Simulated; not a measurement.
Co$_{2}$Pd$_{2}$CO$_{5}$: geometry relaxation (part 1 of 3)

System: Co$_{2}$Pd$_{2}$CO$_{5}$ (slab, 10 atoms in the cell).
Method: DFT PBEsol, scalar-relativistic, plane waves, PAW, no spin polarisation.

The structure derives from an entry of the Crystallography Open Database. The input holds or restrains some coordinates. Forces given for the steps count only the free coordinates. It belongs to a series of runs on one base structure; here: CO put at a top Pd site.

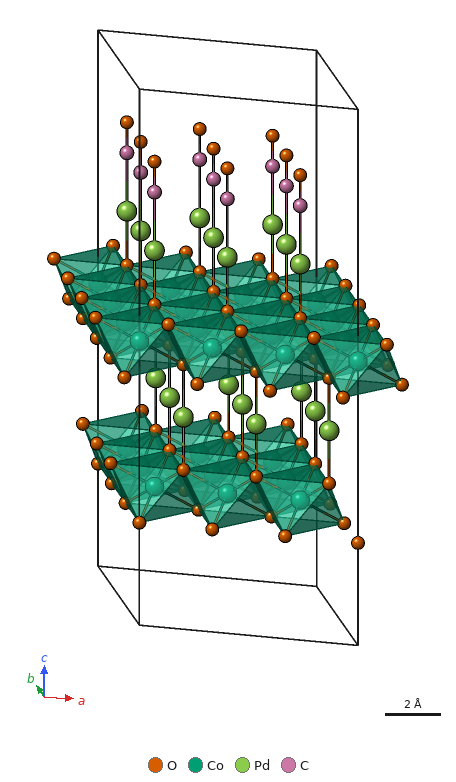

*The starting structure (polyhedral view of the 3 × 3 repeat of the cell, with the vacuum cut short, seen slightly off an axis; polyhedra are completed across the faces of the cell). An atom can appear more than once, as a periodic image.*

Results in brief

| quantity | value |
| --- | --- |
| outcome | converged under the restraints of the input |
| electrons treated | 104 |
| free energy | −27045.3122 eV |
| work function, top face | 5.47 eV |
| work function, bottom face | 7.63 eV |
| Fermi energy | 3.126 eV |
| gap on the k-point mesh | none (metallic) |
| final volume | 205.28 Å³ |
| work function (upper face) | 5.47 eV |
| largest force (length of the vector) at the end, held atoms and coordinates included | 1.226 eV/Å |
| hardware | 2 threads of AMD EPYC (Zen 5), 16 GiB of memory available, shared host |
| wall time | 33 s (CPU time 66 s) |
| peak memory | 0.67 GiB |

Notes

Warnings of the run: the exchange-correlation potential is rough where the density is thin. The run has no spin polarisation, so a magnetic state may lie lower.

Input file
```yaml
crystal:
  lattice:
    - [2.8149341053, 0.0, 0.0]
    - [-1.4074670527, 2.4378044452, 0.0]
    - [0.0, 0.0, 29.9144771215]
  atoms:
    - { symbol: O, position: [0.0, 0.0, 0.2841433586] }
    - { symbol: Co, position: [0.3333333333, 0.6666666667, 0.3160086675] }
    - { symbol: O, position: [0.6666666667, 0.3333333333, 0.3478739763] }
    - { symbol: Pd, position: [0.6666666667, 0.3333333333, 0.4141912635] }
    - { symbol: O, position: [0.6666666667, 0.3333333333, 0.4807654396] }
    - { symbol: Co, position: [0.0, 0.0, 0.5128772483] }
    - { symbol: O, position: [0.3333333333, 0.6666666667, 0.544741993] }
    - { symbol: Pd, position: [0.3333333333, 0.6666666667, 0.6129309191] }
    - { symbol: C, position: [0.3333333333, 0.6666666667, 0.686473906] }
    - { symbol: O, position: [0.3333333333, 0.6666666667, 0.724916831] }
basis:
  ecutwfc: 420
kpoints:
  mp_grid: { grid: [12, 12, 1] }
hamiltonian:
  xc: pbesol
scf:
  occupations: { method: gaussian, width: 0.1 }
output:
  forces: true
  eigenvalues: true
  write_density: true
  write_potential: true
  elf: true
  volumetric_format: npy
relax:
  adjacent_minimum: "off"
  f_tol: 0.03
  max_steps: 70
  constraints: [{ sites: [0, 1, 2, 3] }]
efield:
  axis: 3
  dipole_correction: true
  ramp_width: 0.04
```

Launch command:
```bash
dft run input.yaml --threads 2 --pin off --max-ram 5120MiB --backend cpu --events-out ev --progress --plain --runs-dir out
```

Output
```
Engine: dft, x86_64-unknown-linux-gnu
Pseudopotentials: kind: paw
Pseudopotential: O, paw, valence charge 6, recommended cutoff 420 eV (normal), O.paw
Pseudopotential: Co, paw, valence charge 17, recommended cutoff 420 eV (normal), Co.paw
Pseudopotential: Pd, paw, valence charge 18, recommended cutoff 420 eV (normal), Pd.paw
Pseudopotential: C, paw, valence charge 4, recommended cutoff 420 eV (normal), C.paw
Functional definition: PBEsol
  exchange = pbesol_x
  correlation = pbesol_c
Crystal: 10 atoms, lattice volume = 205.281 Å³
Basis set: ecut = 420 eV, 4071 PW (Γ), exchange–correlation on 40×40×400 points (8 copies of the dense FFT grid, shifted against one another)
Bands: 63, of which v1, the nominal top of the filled ones, is band 52 counted from 1 (51 counted from 0)
Symmetry: 6 space group operations
Space group: P3m1 (ITA 156), of the structure as read, at distance tolerance 5.9e-5 Å
k-points: 19 of 144 (time reversal used)
Non-local potential: O, projectors of the file, l = 0: 2, l = 1: 2, l = 2: 1
Non-local potential: Co, projectors of the file, l = 0: 3, l = 1: 2, l = 2: 3, l = 3: 1
Non-local potential: Pd, projectors of the file, l = 0: 2, l = 1: 2, l = 2: 2, l = 3: 1
Non-local potential: C, projectors of the file, l = 0: 2, l = 1: 2, l = 2: 1
PAW form: soft (Blöchl's): semilocal exchange-correlation on the pseudo side does not see the compensation charge
PAW frozen core: O, regenerated for the run's functional, and the local potential with it (the file was generated under x = pbe(κ = 0.804, μ = 0.2195149727645171), c = pbe(β = 0.06672455060314922))
PAW frozen core: Co, regenerated for the run's functional, and the local potential with it (the file was generated under x = pbe(κ = 0.804, μ = 0.2195149727645171), c = pbe(β = 0.06672455060314922))
PAW frozen core: Pd, regenerated for the run's functional, and the local potential with it (the file was generated under x = pbe(κ = 0.804, μ = 0.2195149727645171), c = pbe(β = 0.06672455060314922))
PAW frozen core: C, regenerated for the run's functional, and the local potential with it (the file was generated under x = pbe(κ = 0.804, μ = 0.2195149727645171), c = pbe(β = 0.06672455060314922))
PAW one-centre angular grid: O, 110 points (default); XC on 64 Gauss nodes
PAW one-centre angular grid: Co, 590 points (default); XC on 64 Gauss nodes
PAW one-centre angular grid: Pd, 590 points (default); XC on 64 Gauss nodes
PAW one-centre angular grid: C, 110 points (default); XC on 64 Gauss nodes
Initial density: superposition of atomic densities (neutral atoms: chi_scale 0, normalization atom), corrected by the library's trained network
Initial wavefunctions: pseudopotential atomic-orbital guess
Functional: x = pbesol(κ = 0.804, μ = 0.12345679012345678), c = pbesol(β = 0.046)
SCF iter   1: F=—  HF=-27044.720179 eV  |F-HF|=—  |Δ(HF+E_count)|=         —  Δρ=1.70e-2  dr2=9.19e-1  ethr=1.77e-3  p=0.079 e·Å  D=6.96e-2 V/Å  ΔV_dip=-2.08 eV  dr2_dipole=4.80e-3  V_vac-E_F(+/−)=5.60/7.68 eV  ⟨swp⟩=9.0  Hψ=5632  notcnv=0  defer=6
efield: sawtooth ramp at fractional position 0.9845 (placed from the atoms, in the widest stretch of the axis that holds none; the zero of the levels goes with the place), width 0.0400; the density the first Hamiltonian is built on has a dipole p = 0.079 e·Å; the dipole correction subtracts the counter field D = 6.96e-2 V/Å, which shifts the + side's vacuum level by -2.08 eV against the − side's; the planar-averaged density in the ramp window peaks in size at 2.5e-5 e/Å³
preconditioner: auto → LDOS  [metal: Δε(μ)=0.059 eV  Ē_g=9.551 eV  σ=0.100 eV  W_gap=0.32  n_scr=22 (ndim 8)  ℏωp=22.0 eV  f_vac=0.490  D(μ)=5.00/eV (n_scr^D=18)  β→1.0]
SCF iter   2: F=—  HF=-27044.777008 eV  |F-HF|=—  |Δ(HF+E_count)|=   5.68e-2  Δρ=2.78e-2  dr2=3.94e0  ethr=8.83e-4  p=0.103 e·Å  D=9.07e-2 V/Å  ΔV_dip=-2.71 eV  dr2_dipole=1.54e-1  V_vac-E_F(+/−)=5.05/7.76 eV  ⟨swp⟩=2.1  Hψ=2152  notcnv=0  defer=43  recentre
SCF iter   3: F=—  HF=-27044.628498 eV  |F-HF|=—  |Δ(HF+E_count)|=   1.49e-1  Δρ=6.69e-3  dr2=1.28e-1  ethr=8.83e-4  p=0.093 e·Å  D=8.19e-2 V/Å  ΔV_dip=-2.45 eV  dr2_dipole=1.84e-2  V_vac-E_F(+/−)=5.25/7.70 eV  ⟨swp⟩=2.1  Hψ=1748  notcnv=0  defer=43
SCF iter   4: F=—  HF=-27044.620929 eV  |F-HF|=—  |Δ(HF+E_count)|=   7.57e-3  Δρ=2.03e-3  dr2=9.90e-3  ethr=1.23e-4  p=0.099 e·Å  D=8.75e-2 V/Å  ΔV_dip=-2.62 eV  dr2_dipole=1.38e-3  V_vac-E_F(+/−)=5.08/7.70 eV  ⟨swp⟩=2.0  Hψ=1691  notcnv=0  defer=44
SCF iter   5: F=—  HF=-27044.620348 eV  |F-HF|=—  |Δ(HF+E_count)|=   5.81e-4  Δρ=1.66e-3  dr2=5.91e-3  ethr=9.52e-6  p=0.099 e·Å  D=8.76e-2 V/Å  ΔV_dip=-2.62 eV  dr2_dipole=2.27e-4  V_vac-E_F(+/−)=5.06/7.68 eV  ⟨swp⟩=1.9  Hψ=1692  notcnv=0  defer=44
SCF iter   6: F=—  HF=-27044.620176 eV  |F-HF|=—  |Δ(HF+E_count)|=   1.72e-4  Δρ=9.33e-4  dr2=1.46e-3  ethr=5.68e-6  p=0.099 e·Å  D=8.73e-2 V/Å  ΔV_dip=-2.61 eV  dr2_dipole=1.32e-4  V_vac-E_F(+/−)=5.05/7.66 eV  ⟨swp⟩=1.1  Hψ=1181  notcnv=0  defer=44
SCF iter   7: F=—  HF=-27044.620209 eV  |F-HF|=—  |Δ(HF+E_count)|=   3.26e-5  Δρ=2.06e-4  dr2=9.96e-5  ethr=1.41e-6  p=0.098 e·Å  D=8.67e-2 V/Å  ΔV_dip=-2.59 eV  dr2_dipole=1.74e-5  V_vac-E_F(+/−)=5.05/7.64 eV  ⟨swp⟩=2.0  Hψ=1458  notcnv=0  defer=44
SCF iter   8: F=—  HF=-27044.620247 eV  |F-HF|=—  |Δ(HF+E_count)|=   3.83e-5  Δρ=2.23e-4  dr2=2.05e-4  ethr=2.16e-8  p=0.098 e·Å  D=8.63e-2 V/Å  ΔV_dip=-2.58 eV  dr2_dipole=4.77e-5  V_vac-E_F(+/−)=5.05/7.64 eV  ⟨swp⟩=23.8  Hψ=13862  notcnv=0
SCF iter   9: F=—  HF=-27044.620249 eV  |F-HF|=—  |Δ(HF+E_count)|=   2.59e-6  Δρ=1.55e-4  dr2=1.56e-4  ethr=9.58e-8  p=0.098 e·Å  D=8.62e-2 V/Å  ΔV_dip=-2.58 eV  dr2_dipole=5.35e-5  V_vac-E_F(+/−)=5.05/7.63 eV  ⟨swp⟩=1.0  Hψ=1149  notcnv=0
SCF iter  10: F=—  HF=-27044.620249 eV  |F-HF|=—  |Δ(HF+E_count)|=   3.91e-7  Δρ=6.84e-5  dr2=2.33e-5  ethr=9.58e-8  p=0.098 e·Å  D=8.62e-2 V/Å  ΔV_dip=-2.58 eV  dr2_dipole=6.05e-6  V_vac-E_F(+/−)=5.05/7.63 eV  ⟨swp⟩=1.0  Hψ=1149  notcnv=0
SCF iter  11: F=-27044.620252 eV  HF=-27044.620252 eV  |F-HF|=7.04e-7  |Δ(HF+E_count)|=   2.58e-6  Δρ=6.92e-6  dr2=5.25e-8  ethr=2.16e-8  p=0.098 e·Å  D=8.61e-2 V/Å  ΔV_dip=-2.58 eV  dr2_dipole=9.72e-10  V_vac-E_F(+/−)=5.05/7.63 eV  ⟨swp⟩=17.0  Hψ=10898  notcnv=0
SCF 1 converged in 11 iterations: F = -27044.620252 eV  dr2 = 5.25e-8
  greatest PAW one-centre occupation: 1.001 electrons in one spin orbital (limit 2), on the Co atom at site 1 (counted from 0), in its partial waves of l = 0
relax step   1: F+E_penalty+E_count = -27044.62025228 eV  Δ(F+E_penalty+E_count) = +0.000e0 eV  max|allowed force component| = 2.102e0 eV/Å  Δτ_max = 0.0000 Å  (11 SCF iters, dr2 threshold 2.25e-5 eV, accepted)
Initial density: handed on by an earlier stage of this run
Initial wavefunctions: those handed on with the density
iter 1 solved again at ethr=1.51e-3 eV; its pass at ethr=3.10e-3 eV (dr2=1.57e0 eV) is discarded
SCF iter   1: F=—  HF=-27045.278594 eV  |F-HF|=—  |Δ(HF+E_count)|=         —  Δρ=2.64e-2  dr2=1.59e0  ethr=1.51e-3  p=0.098 e·Å  D=8.61e-2 V/Å  ΔV_dip=-2.58 eV  dr2_dipole=4.57e-1  V_vac-E_F(+/−)=5.03/7.60 eV  ⟨swp⟩=1.1  Hψ=4489  notcnv=0  defer=44
efield: sawtooth ramp at fractional position 0.9845 (handed on by an earlier solve), width 0.0400; the density the first Hamiltonian is built on has a dipole p = 0.098 e·Å; the dipole correction subtracts the counter field D = 8.61e-2 V/Å, which shifts the + side's vacuum level by -2.58 eV against the − side's; the planar-averaged density in the ramp window peaks in size at 1.7e-5 e/Å³
preconditioner: auto → LDOS  [metal: Δε(μ)=0.027 eV  Ē_g=9.657 eV  σ=0.100 eV  W_gap=0.15  n_scr=22 (ndim 8)  ℏωp=22.0 eV  f_vac=0.497  D(μ)=5.06/eV (n_scr^D=20)  β→1.0]
SCF iter   2: F=—  HF=-27045.235756 eV  |F-HF|=—  |Δ(HF+E_count)|=   4.28e-2  Δρ=1.48e-2  dr2=8.90e-1  ethr=1.51e-3  p=0.096 e·Å  D=8.45e-2 V/Å  ΔV_dip=-2.53 eV  dr2_dipole=2.82e-1  V_vac-E_F(+/−)=5.12/7.65 eV  ⟨swp⟩=2.1  Hψ=1999  notcnv=0  defer=44
SCF iter   3: F=—  HF=-27045.173914 eV  |F-HF|=—  |Δ(HF+E_count)|=   6.18e-2  Δρ=3.43e-3  dr2=7.08e-2  ethr=8.56e-4  p=0.092 e·Å  D=8.11e-2 V/Å  ΔV_dip=-2.43 eV  dr2_dipole=2.85e-2  V_vac-E_F(+/−)=5.19/7.62 eV  ⟨swp⟩=2.0  Hψ=2031  notcnv=0  defer=47
SCF iter   4: F=—  HF=-27045.171071 eV  |F-HF|=—  |Δ(HF+E_count)|=   2.84e-3  Δρ=9.91e-4  dr2=4.91e-3  ethr=6.80e-5  p=0.090 e·Å  D=7.98e-2 V/Å  ΔV_dip=-2.39 eV  dr2_dipole=1.93e-3  V_vac-E_F(+/−)=5.24/7.63 eV  ⟨swp⟩=2.0  Hψ=1435  notcnv=0  defer=47
SCF iter   5: F=—  HF=-27045.170889 eV  |F-HF|=—  |Δ(HF+E_count)|=   1.82e-4  Δρ=7.07e-4  dr2=1.85e-3  ethr=4.73e-6  p=0.090 e·Å  D=7.94e-2 V/Å  ΔV_dip=-2.38 eV  dr2_dipole=5.45e-6  V_vac-E_F(+/−)=5.25/7.63 eV  ⟨swp⟩=2.1  Hψ=1666  notcnv=0  defer=47
SCF iter   6: F=—  HF=-27045.170740 eV  |F-HF|=—  |Δ(HF+E_count)|=   1.49e-4  Δρ=1.91e-4  dr2=2.45e-4  ethr=1.77e-6  p=0.090 e·Å  D=7.93e-2 V/Å  ΔV_dip=-2.37 eV  dr2_dipole=3.91e-5  V_vac-E_F(+/−)=5.26/7.63 eV  ⟨swp⟩=1.7  Hψ=1299  notcnv=0  defer=47
SCF iter   7: F=—  HF=-27045.170740 eV  |F-HF|=—  |Δ(HF+E_count)|=   4.57e-7  Δρ=1.27e-4  dr2=5.50e-5  ethr=9.62e-8  p=0.090 e·Å  D=7.94e-2 V/Å  ΔV_dip=-2.38 eV  dr2_dipole=1.38e-5  V_vac-E_F(+/−)=5.25/7.63 eV  ⟨swp⟩=22.6  Hψ=13284  notcnv=0
SCF iter   8: F=-27045.170731 eV  HF=-27045.170741 eV  |F-HF|=9.83e-6  |Δ(HF+E_count)|=   1.18e-6  Δρ=3.04e-5  dr2=8.94e-6  ethr=5.29e-8  p=0.090 e·Å  D=7.95e-2 V/Å  ΔV_dip=-2.38 eV  dr2_dipole=5.00e-6  V_vac-E_F(+/−)=5.25/7.63 eV  ⟨swp⟩=16.5  Hψ=12625  notcnv=0
SCF 2 converged in 8 iterations: F = -27045.170731 eV  dr2 = 8.94e-6
[... from here on the iterations of each SCF are left out, up to the last one ...]
relax step   2: F+E_penalty+E_count = -27045.17073148 eV  Δ(F+E_penalty+E_count) = -5.505e-1 eV  max|allowed force component| = 1.802e0 eV/Å  Δτ_max = 0.1948 Å  (8 SCF iters, dr2 threshold 1.00e-4 eV, accepted)
efield: sawtooth ramp at fractional position 0.9845 (handed on by an earlier solve), width 0.0400; the density the first Hamiltonian is built on has a dipole p = 0.090 e·Å; the dipole correction subtracts the counter field D = 7.95e-2 V/Å, which shifts the + side's vacuum level by -2.38 eV against the − side's; the planar-averaged density in the ramp window peaks in size at 2.5e-5 e/Å³
preconditioner: auto → LDOS  [metal: Δε(μ)=0.028 eV  Ē_g=9.854 eV  σ=0.100 eV  W_gap=0.15  n_scr=22 (ndim 8)  ℏωp=22.0 eV  f_vac=0.504  D(μ)=5.18/eV (n_scr^D=20)  β→1.0]
SCF 3 converged in 7 iterations: F = -27045.093934 eV  dr2 = 1.74e-5
relax step   3: F+E_penalty+E_count = -27045.09393399 eV  Δ(F+E_penalty+E_count) = +7.680e-2 eV  max|allowed force component| = 3.755e0 eV/Å  Δτ_max = 0.1948 Å  (7 SCF iters, dr2 threshold 1.00e-4 eV, rejected (line search))
efield: sawtooth ramp at fractional position 0.9845 (handed on by an earlier solve), width 0.0400; the density the first Hamiltonian is built on has a dipole p = 0.070 e·Å; the dipole correction subtracts the counter field D = 6.15e-2 V/Å, which shifts the + side's vacuum level by -1.84 eV against the − side's; the planar-averaged density in the ramp window peaks in size at 2.3e-5 e/Å³
preconditioner: auto → LDOS  [metal: Δε(μ)=0.046 eV  Ē_g=9.811 eV  σ=0.100 eV  W_gap=0.25  n_scr=22 (ndim 8)  ℏωp=22.0 eV  f_vac=0.500  D(μ)=6.33/eV (n_scr^D=22)  β→1.0]
SCF 4 converged in 10 iterations: F = -27045.298825 eV  dr2 = 4.65e-8
```
